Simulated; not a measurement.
**RuGe+ (doublet): from a generated start to a stationary point**

Where does this start of RuGe+ (doublet) end when it is relaxed?

Program: an electronic-structure code, Gaussian basis. Level of theory: UKS PBE0/def2-TZVP. These are calculated values, not measurements.

### 1 Where the work starts

2 atoms, charge 1, spin multiplicity 2.

Atoms are counted from 1 here; the program's logs count them from 0.

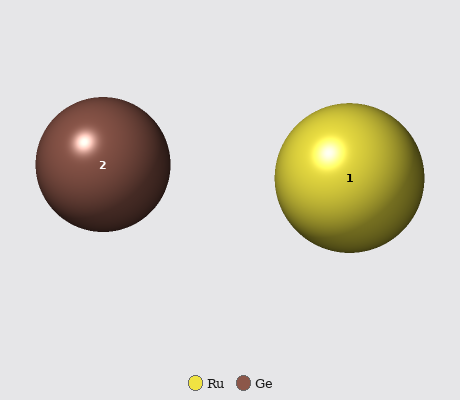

The starting geometry (ruthenium yellow, germanium brown); atoms are numbered from 1 in the order of the file.

The start is set by covalent radii. Sticks and bond lists go by distance. No spin-orbit coupling is included. Elements past krypton take def2 core potentials. 

### 2 The run

File in.yaml:

```yaml
crystal:
  periodic: [false, false, false]
  atoms:
    - {symbol: Ru, position_ang: [0.000000, 0.000000, 0.000000]}
    - {symbol: Ge, position_ang: [0.000000, 0.000000, 2.650000]}
basis:
  gaussian: {orbitals: def2-TZVP}
total_charge: 1
magnetization: {spin_polarized: true, initial_magnetization: 1}
hamiltonian: {xc: pbe0}
relax: {f_tol: 0.004, max_steps: 80}
```

Run with:

```bash
$ dft run in.yaml --threads 1 --pin off --events-out ev --progress --plain --max-ram 2176MiB
```

The program printed, cut to the lines that bear on the results:

```text
Functional definition: PBE0
  name "PBE0"
  cite "Adamo & Barone, J. Chem. Phys. 110, 6158 (1999) doi:10.1063/1.478522"
  cite "Perdew, Burke & Ernzerhof, Phys. Rev. Lett. 77, 3865 (1996) doi:10.1103/PhysRevLett.77.3865"
  parent pbe
[...]
738 factors; integrals over basis functions are off by at most 4.8e-4 eV
[...]
mean field -59083.21746946 eV, -2171.2681939596 hartree, gradient 9.0e-7 eV, S^2 2.007323; 24 other end points of the search recorded, 0 dependent functions left out
[...]
reference -59083.21750196 eV, -2171.2681951538 hartree; 24, 23 occupied and 64, 65 virtual orbitals, 738 factors
relax step   1: F+E_penalty+E_count = -59083.21746946 eV  Δ(F+E_penalty+E_count) = +0.000e0 eV  max|allowed force component| = 2.612e0 eV/Å  Δτ_max = 0.0000 Å  (1448 SCF iters, accepted)
[...]
relax step   6: F+E_penalty+E_count = -59084.17883904 eV  Δ(F+E_penalty+E_count) = -2.355e-4 eV  max|allowed force component| = 4.234e-3 eV/Å  Δτ_max = 0.0027 Å  (82 SCF iters, accepted)
[...]
relax step   7: F+E_penalty+E_count = -59084.17883955 eV  Δ(F+E_penalty+E_count) = -5.017e-7 eV  max|allowed force component| = 1.001e-4 eV/Å  Δτ_max = 0.0001 Å  (62 SCF iters, accepted)
738 factors; integrals over basis functions are off by at most 7.6e-4 eV
[...]
mean field -59084.17883955 eV, -2171.3035236585 hartree, gradient 6.1e-6 eV, S^2 1.158988; 6 other end points of the search recorded, 0 dependent functions left out
[...]
reference -59084.17886850 eV, -2171.3035247227 hartree; 24, 23 occupied and 64, 65 virtual orbitals, 738 factors
Total energy: -59084.17886850 eV, -2171.3035247227 hartree
Atom 0 at     0.000000    -0.000000     0.237389 Å, force     0.000000    -0.000000    -0.000100 eV/Å
Atom 1 at    -0.000000     0.000000     2.412611 Å, force     0.000000     0.000000     0.000100 eV/Å
Dipole moment:    -0.000000     0.000000    -0.163887 e Å
```

Run time: 2 min. Hardware: 1 thread of Intel Xeon Platinum 8488C, shared host; peak memory 0.3 GiB.

Relaxation path: (the energy doesn't fall at every step)

| step | energy from step 1 (eV) | largest force component (eV/Å) |
| --- | --- | --- |
| 1 | 0.0000 | 2.6115 |
| 2 | -0.8958 | 1.3064 |
| 3 | -0.5702 | 5.1310 |
| 4 | -0.9536 | 0.5001 |
| 5 | -0.9611 | 0.0927 |
| 6 | -0.9614 | 0.0042 |
| 7 | -0.9614 | 0.0001 |

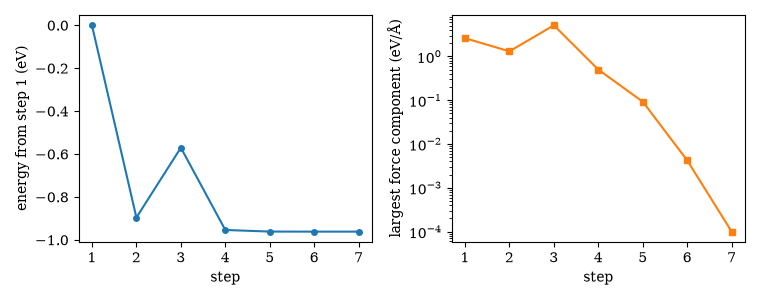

Energy and largest force along the relaxation.

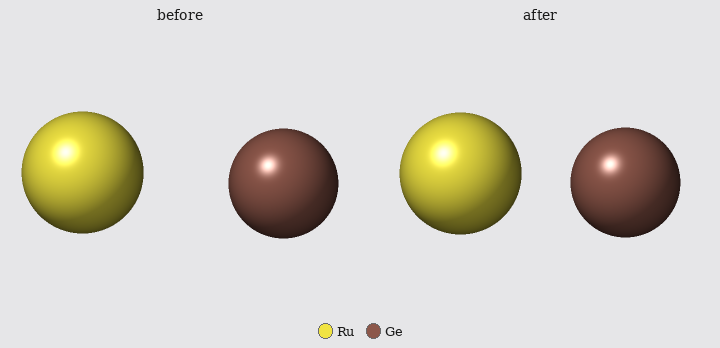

Before and after, at one scale.

The bond:

```
   bond  before (Å)  after (Å)  change (Å)
Ru1–Ge2       2.650      2.175      -0.475
```

Mulliken charges at the end point, from the report:

```csv
atom,value (e)
Ru1,0.49
Ge2,0.51
```

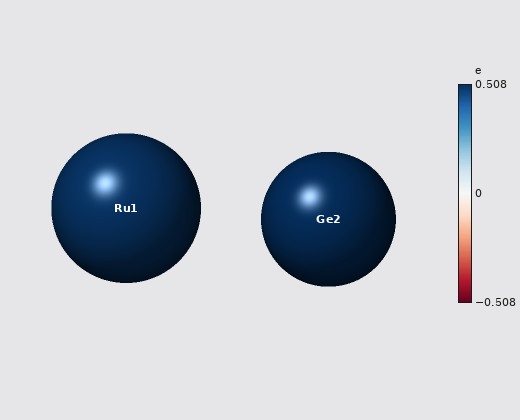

Mulliken charges at the end point, from the report, as colours on the atoms.

At the end: Bond lengths: Ru1–Ge2 2.175 Å.

### 3 What came out

```
                  quantity           value
                     steps               7
             energy gained        0.961 eV
shift from the start (rms)         0.237 Å
              total energy  -59084.1789 eV
                      ⟨S²⟩           1.159
```

The bonds of the start are those of the end. Ru1–Ge2 went from 2.650 to 2.175 Å. The determinant is spin-contaminated (excess 0.41). No vibrations were run, so this is a stationary point, not a proven minimum, and this spin need not be the ground state's.
